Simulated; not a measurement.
# Single-point calculation of LiNbO2

System: LiNbO2 (P1, 16 atoms in the cell).
Method: DFT LDA, scalar-relativistic, plane waves, PAW, no spin polarisation.

The structure derives from an entry of the Crystallography Open Database. It belongs to a series of runs on one base structure; here: all atoms moved at random, sigma 0.15 A a component, cell strained at random, sigma 0.03. Figures and captions count atoms from 1; the log counts them from 0 in places.

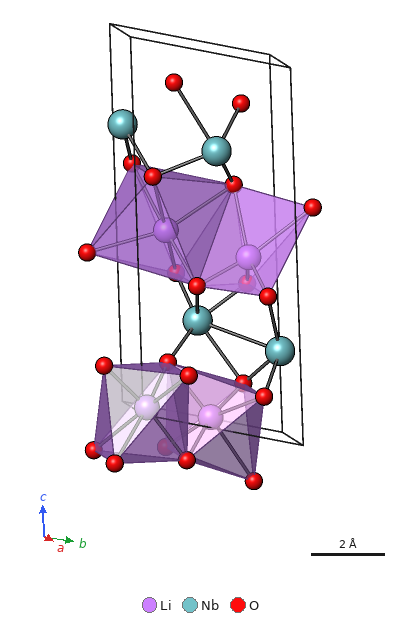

The structure as given in the input (polyhedral view of the cell of the calculation, seen slightly off an axis; polyhedra are completed across the faces of the cell). An atom can appear more than once, as a periodic image.

Summary:

```tsv
quantity	value
outcome	converged
space group (tolerance 0.01 Å)	P1 (1)
electrons treated	112
free energy	−23025.0033 eV
Fermi energy	15.755 eV
gap on the k-point mesh	none (metallic)
pressure	66.23 GPa
largest force (length of the vector)	21.168 eV/Å
hardware	2 threads of Oxide Virtual Turin-like (Zen 5), 32 GiB of memory available, shared host
wall time	1.9 min (CPU time 3.7 min)
peak memory	1.8 GiB
```

The input:
```yaml
crystal:
  lattice:
    - [-2.9199933339, 0.0272234963, 0.0403673122]
    - [-0.0471524787, 4.5952171926, -0.0313105026]
    - [1.6273821238, -2.2468202802, -10.0793656694]
  atoms:
    - { symbol: Li, position: [0.5574805979, 0.480243232, 0.0170347813] }
    - { symbol: Li, position: [-0.0264509767, 0.028220878, 0.0203114719] }
    - { symbol: Li, position: [0.6317786469, 0.7428699622, 0.464416073] }
    - { symbol: Li, position: [0.2620792544, 0.2767772993, 0.4850052274] }
    - { symbol: Nb, position: [0.6865575125, 0.9146361284, 0.2319665564] }
    - { symbol: Nb, position: [0.1239716732, 0.4751034164, 0.2573141639] }
    - { symbol: Nb, position: [0.3533348123, 0.0149615522, 0.7470242577] }
    - { symbol: Nb, position: [0.8871270529, 0.5320507857, 0.736996992] }
    - { symbol: O, position: [0.9811159151, 0.2664603064, 0.9002546211] }
    - { symbol: O, position: [0.4074158313, 0.7578829151, 0.8650733968] }
    - { symbol: O, position: [0.1334462927, 0.7933179154, 0.3818748742] }
    - { symbol: O, position: [0.6460939296, 0.4108353987, 0.3612592967] }
    - { symbol: O, position: [0.7879936451, 0.1380839954, 0.6338126721] }
    - { symbol: O, position: [0.3201355729, 0.705517276, 0.6422794839] }
    - { symbol: O, position: [0.193256312, 0.7395604602, 0.1145961147] }
    - { symbol: O, position: [0.5546639277, 0.2234784786, 0.1407800166] }
basis:
  ecutwfc: 420
kpoints:
  mp_grid: { grid: [8, 8, 8] }
hamiltonian:
  xc: lda
scf:
  occupations: { method: gaussian, width: 0.05 }
output:
  forces: true
  stress: true
  eigenvalues: true
  write_density: true
  write_potential: true
  elf: true
  volumetric_format: npy
```

Run as:
```bash
dft run input.yaml --threads 2 --pin off --max-ram 5120MiB --backend cpu --events-out ev --progress --plain --runs-dir out
```

What the program printed:
```
Engine: dft, x86_64-unknown-linux-gnu
Pseudopotentials: kind: paw
Pseudopotential: Li, paw, valence charge 3, recommended cutoff 420 eV (normal), Li.paw
Pseudopotential: Nb, paw, valence charge 13, recommended cutoff 420 eV (normal), Nb.paw
Pseudopotential: O, paw, valence charge 6, recommended cutoff 420 eV (normal), O.paw
Functional definition: SPW92
  exchange = slater_x
  correlation = pw_c
Crystal: 16 atoms, lattice volume = 135.138 Å³
Basis set: ecut = 420 eV, 2635 PW (Γ)
Bands: 72, of which v1, the nominal top of the filled ones, is band 56 counted from 1 (55 counted from 0)
Symmetry: 1 space group operations
Space group: P1 (ITA 1), of the structure as read, at distance tolerance 5.1e-5 Å
k-points: 260 of 512 (time reversal used)
Non-local potential: Li, projectors of the file, l = 0: 3, l = 1: 2, l = 2: 1
Non-local potential: Nb, projectors of the file, l = 0: 3, l = 1: 2, l = 2: 2, l = 3: 1
Non-local potential: O, projectors of the file, l = 0: 2, l = 1: 2, l = 2: 1
PAW form: soft (Blöchl's): semilocal exchange-correlation on the pseudo side does not see the compensation charge
PAW frozen core: Nb, regenerated for the run's functional, and the local potential with it (the file was generated under x = pbe(κ = 0.804, μ = 0.2195149727645171), c = pbe(β = 0.06672455060314922))
PAW frozen core: O, regenerated for the run's functional, and the local potential with it (the file was generated under x = pbe(κ = 0.804, μ = 0.2195149727645171), c = pbe(β = 0.06672455060314922))
PAW one-centre angular grid: Li, 110 points (default); XC on 64 Gauss nodes
PAW one-centre angular grid: Nb, 590 points (default); XC on 64 Gauss nodes
PAW one-centre angular grid: O, 110 points (default); XC on 64 Gauss nodes
Initial density: superposition of atomic densities (neutral atoms: chi_scale 0, normalization atom), corrected by the library's trained network
Initial wavefunctions: pseudopotential atomic-orbital guess
Functional: x = slater, c = lda
SCF iter   1: F=—  HF=-23025.188228 eV  |F-HF|=—  |Δ(HF+E_count)|=         —  Δρ=2.31e-2  dr2=8.83e-1  ethr=1.77e-3  ⟨swp⟩=6.0  Hψ=73679  notcnv=0  defer=463
preconditioner: auto → Kerker (q_TF=auto, 2.644 Å⁻¹)  [metal: Δε(μ)=0.001 eV  Ē_g=12.597 eV  σ=0.050 eV  W_gap=0.01  n_scr=44 (ndim 8)  ℏωp=27.1 eV  f_vac=0.000  D(μ)=2.32/eV (n_scr^D=12)]
SCF iter   2: F=—  HF=-23025.056282 eV  |F-HF|=—  |Δ(HF+E_count)|=   1.32e-1  Δρ=1.06e-2  dr2=3.14e-1  ethr=7.89e-4  ⟨swp⟩=2.0  Hψ=23234  notcnv=0  defer=2310
SCF iter   3: F=—  HF=-23025.012898 eV  |F-HF|=—  |Δ(HF+E_count)|=   4.34e-2  Δρ=2.38e-3  dr2=7.89e-2  ethr=2.80e-4  ⟨swp⟩=2.7  Hψ=26914  notcnv=0  defer=2436
SCF iter   4: F=—  HF=-23025.005058 eV  |F-HF|=—  |Δ(HF+E_count)|=   7.84e-3  Δρ=1.43e-3  dr2=7.91e-3  ethr=7.05e-5  ⟨swp⟩=1.0  Hψ=16289  notcnv=0  defer=2436
SCF iter   5: F=—  HF=-23025.004043 eV  |F-HF|=—  |Δ(HF+E_count)|=   1.01e-3  Δρ=5.81e-4  dr2=5.21e-3  ethr=7.06e-6  ⟨swp⟩=1.4  Hψ=19733  notcnv=0  defer=2408
SCF iter   6: F=—  HF=-23025.003430 eV  |F-HF|=—  |Δ(HF+E_count)|=   6.13e-4  Δρ=2.77e-4  dr2=7.72e-4  ethr=4.65e-6  ⟨swp⟩=1.4  Hψ=16944  notcnv=0  defer=2406
SCF iter   7: F=—  HF=-23025.003330 eV  |F-HF|=—  |Δ(HF+E_count)|=   9.97e-5  Δρ=1.22e-4  dr2=1.78e-4  ethr=6.90e-7  ⟨swp⟩=1.8  Hψ=18206  notcnv=0  defer=2380
SCF iter   8: F=—  HF=-23025.003305 eV  |F-HF|=—  |Δ(HF+E_count)|=   2.55e-5  Δρ=8.26e-5  dr2=5.01e-5  ethr=1.59e-7  ⟨swp⟩=2.0  Hψ=20509  notcnv=0  defer=2380
SCF iter   9: F=—  HF=-23025.003298 eV  |F-HF|=—  |Δ(HF+E_count)|=   6.72e-6  Δρ=3.14e-5  dr2=6.28e-6  ethr=4.47e-8  ⟨swp⟩=2.0  Hψ=22673  notcnv=0  defer=2380
SCF iter  10: F=—  HF=-23025.003297 eV  |F-HF|=—  |Δ(HF+E_count)|=   9.07e-7  Δρ=1.02e-5  dr2=3.33e-7  ethr=5.61e-9  ⟨swp⟩=2.0  Hψ=22265  notcnv=0  defer=2380
SCF iter  11: F=-23025.003297 eV  HF=-23025.003297 eV  |F-HF|=5.34e-8  |Δ(HF+E_count)|=   6.96e-8  Δρ=3.59e-6  dr2=6.16e-8  ethr=8.93e-11  ⟨swp⟩=15.1  Hψ=131277  notcnv=0
SCF 1 converged in 11 iterations: F = -23025.003297 eV  dr2 = 6.16e-8
  greatest PAW one-centre occupation: 1.001 electrons in one spin orbital (limit 2), on the Li atom at site 2 (counted from 0), in its partial waves of l = 0
```

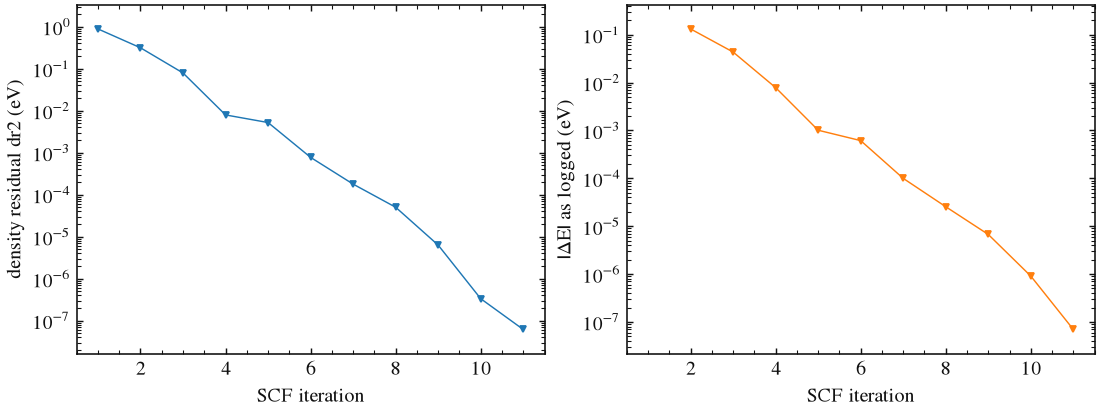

Convergence of the self-consistent field: density residual dr2 and size of the energy change against the SCF iteration. The residual falls at every step.

```
SCF converged after 11 iterations
Free energy (F): -23025.003297 eV
Harris-Foulkes:  -23025.003297 eV  (|F-HF|=5.34e-8)
Internal energy: -23024.998503 eV  (E = F + TS)
E sigma→0 (E₀):  -23025.000900 eV
Entropy (-TS):   -0.004795 eV (-0.300 meV/atom)
Fermi energy:    15.754992 eV
--- Per-component energies (eV) ---
  E_band       = -472.568197
  E_kinetic    = 3176.832699
  E_local      = -6769.541383  (includes V_loc(G=0)·N_el)
  E_nonlocal   = 773.241257
  E_hartree    = 2419.286090
  E_xc         = -1352.425772
  E_vxc        = -1694.003927  (∫ρ·V_xc dr)
  E_paw        = -13122.992166  (= ΣΔE_a)
  E_vpaw       = -797.693906  (= ΣTr[D̂ρ^β])
  E_aug_tail   = 0.020603  (compensation charges beyond the density's cutoff)
  E_ewald      = -8151.897980
  E_core_change = 2.478149  (= ΣΔE_core)
  E_smearing   = -0.004795  (= −TS)
  E_closure    = -0.000000  (closes the sum)
  Σ components = -23025.003297   (vs F -23025.003297, Δ=0.00e0)
--- Forces (eV/Å), atoms counted from 1 ---
  atom   1  Li     0.14302731    -0.13417573     1.75235042
  atom   2  Li    -0.27557132     0.02635120     1.19764787
  atom   3  Li    -1.73066041     0.71033126    -2.95088503
  atom   4  Li     0.11586758    -0.53984185    -0.44250448
  atom   5  Nb    -0.43444702     5.76676470    -7.95537537
  atom   6  Nb     1.29869737    -7.62987885    11.81592082
  atom   7  Nb    -1.21450700    15.99309339   -13.81445573
  atom   8  Nb     2.30049565    -0.64963560    -7.37248299
  atom   9  O      0.76697408     0.53274254     2.88223009
  atom  10  O     -1.79350960    -2.15092326    -2.57178156
  atom  11  O      0.93796123     8.31298251    -5.52003147
  atom  12  O     -4.42635059    -7.23826850    -7.18353295
  atom  13  O      0.24302619    -1.06752588     5.63736138
  atom  14  O     -0.29254795   -12.62995906    15.49877592
  atom  15  O      5.07454452    -2.60881572     4.04714451
  atom  16  O     -0.71298363     3.30676884     4.97963232
  max |Σ_I F_I| component: 1.64e-5 eV/Å
--- Stress (GPa, compression-positive) ---
       42.948625       5.528366      15.527364
        5.528365      92.307705     -16.732941
       15.527365     -16.732940      63.428397
  P = ⅓ Tr σ = 66.2282 GPa (662.282 kbar)
--- Band table (eV; the first three rows and the last of 260) ---
  k-point 0: bands = ["-40.2578", "-39.9491", "-39.6735", "-39.4361", "-30.8876", "-29.7135", "-29.1275", "-28.8624", "-18.3484", "-18.1384", "-17.3192", "-16.9594", "-16.6211", "-16.1754", "-15.9199", "-15.8722", "-15.6857", "-15.2593", "-15.1720", "-15.1415", "-5.9626", "-5.1075", "-4.6805", "-4.6149", "-4.5243", "-3.6742", "-3.1768", "-2.4679", "5.7223", "6.1777", "6.2690", "6.9057", "7.2403", "7.4162", "7.5035", "7.7733", "8.1580", "8.5081", "8.6354", "8.7652", "8.8759", "9.1704", "9.5674", "9.5861", "9.6521", "10.5481", "10.6832", "10.9445", "11.0341", "11.7283", "12.0201", "12.4565", "14.6811", "15.0601", "15.6852", "16.1054", "16.2209", "16.7623", "17.4208", "17.7487", "17.7932", "18.3115", "18.4370", "18.4835", "19.0245", "19.6039", "19.7331", "20.0509", "20.2057", "20.7105", "21.0168", "21.1845"]
  k-point 1: bands = ["-40.2578", "-39.9491", "-39.6735", "-39.4361", "-30.8876", "-29.7135", "-29.1275", "-28.8624", "-18.3484", "-18.1384", "-17.3192", "-16.9594", "-16.6210", "-16.1754", "-15.9199", "-15.8722", "-15.6857", "-15.2593", "-15.1720", "-15.1415", "-5.9620", "-5.1092", "-4.6809", "-4.6124", "-4.5262", "-3.6717", "-3.1778", "-2.4686", "5.7309", "6.1671", "6.2684", "6.9137", "7.2443", "7.4162", "7.5077", "7.7486", "8.1453", "8.5137", "8.6415", "8.7592", "8.8803", "9.1833", "9.5473", "9.6089", "9.6693", "10.5473", "10.6717", "10.9377", "11.0563", "11.6972", "12.0201", "12.4567", "14.6821", "15.0699", "15.6864", "16.1091", "16.2159", "16.7629", "17.4174", "17.7464", "17.7937", "18.3130", "18.4415", "18.4830", "19.0280", "19.5974", "19.7312", "20.0507", "20.2153", "20.7036", "21.0277", "21.1881"]
  k-point 2: bands = ["-40.2578", "-39.9491", "-39.6735", "-39.4361", "-30.8876", "-29.7135", "-29.1275", "-28.8624", "-18.3484", "-18.1384", "-17.3192", "-16.9594", "-16.6211", "-16.1754", "-15.9199", "-15.8722", "-15.6857", "-15.2593", "-15.1720", "-15.1415", "-5.9607", "-5.1134", "-4.6817", "-4.6059", "-4.5313", "-3.6654", "-3.1804", "-2.4703", "5.7532", "6.1404", "6.2666", "6.9334", "7.2557", "7.4172", "7.5158", "7.6903", "8.1159", "8.5259", "8.6571", "8.7449", "8.8889", "9.2155", "9.5093", "9.6454", "9.7188", "10.5440", "10.6439", "10.9297", "11.1079", "11.6142", "12.0197", "12.4569", "14.6844", "15.0937", "15.6895", "16.1180", "16.2034", "16.7644", "17.4093", "17.7410", "17.7945", "18.3174", "18.4509", "18.4828", "19.0358", "19.5833", "19.7265", "20.0490", "20.2385", "20.6890", "21.0508", "21.1987"]
  k-point 259: bands = ["-39.9714", "-39.7345", "-39.6612", "-39.5228", "-30.8730", "-29.6874", "-29.1046", "-28.8509", "-18.3033", "-18.2867", "-17.8451", "-17.2294", "-16.8889", "-16.5738", "-16.3355", "-15.9536", "-15.9179", "-15.5838", "-15.5705", "-15.2881", "-5.2047", "-4.8184", "-4.6099", "-4.2976", "-4.2191", "-4.0787", "-3.4489", "-2.4185", "5.7271", "5.9617", "6.4129", "6.6579", "7.1306", "7.3820", "7.6126", "7.7125", "7.9489", "8.1226", "8.4760", "8.7454", "8.9179", "9.1218", "9.1511", "9.7682", "9.8708", "10.2399", "10.5430", "10.7692", "10.9213", "11.2955", "11.8146", "12.2741", "13.6291", "14.7948", "14.9339", "15.4543", "17.2279", "17.4035", "18.0904", "18.4849", "18.8525", "19.2687", "19.6623", "20.1750", "20.3272", "20.4800", "20.6152", "20.8912", "21.0549", "21.3922", "21.6177", "22.1495"]
```

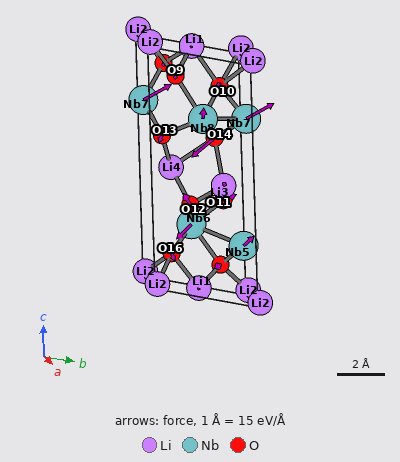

Forces on the atoms as pink arrows (ball-and-stick view of the cell of the calculation, seen slightly off an axis; atoms are numbered from 1 in the order of the input); the smallest are left out. The largest act on Nb7 (21.17 eV/Å); O14 (20.00 eV/Å); Nb6 (14.13 eV/Å); O12 (11.12 eV/Å), among others. The geometry is not a stationary point of this energy.

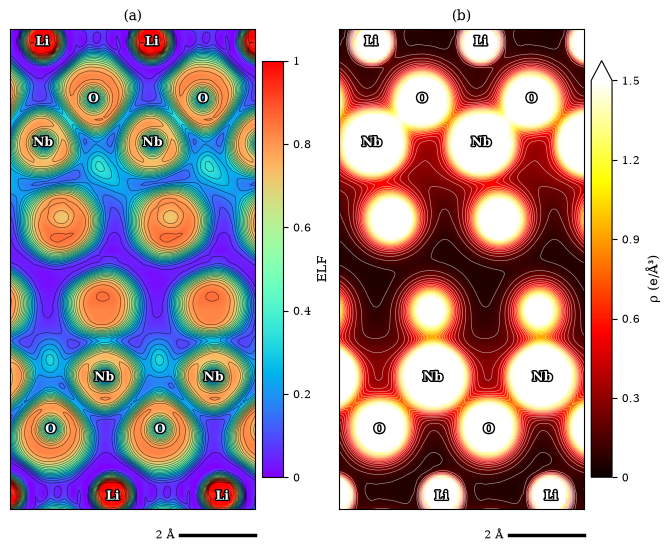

(a) ELF; (b) valence charge density (pseudo) on the (011) plane of the conventional cell. Atoms in the plane: Li, Nb and O. Away from the nuclei the density in this plane falls to 0.05 e/Å³ at its lowest. The strong features right at Li and Nb lie inside the PAW spheres (semicore, d or f shells) and say nothing about bonding. In a PAW calculation such maps are meaningful between the atoms, not at the nuclei.
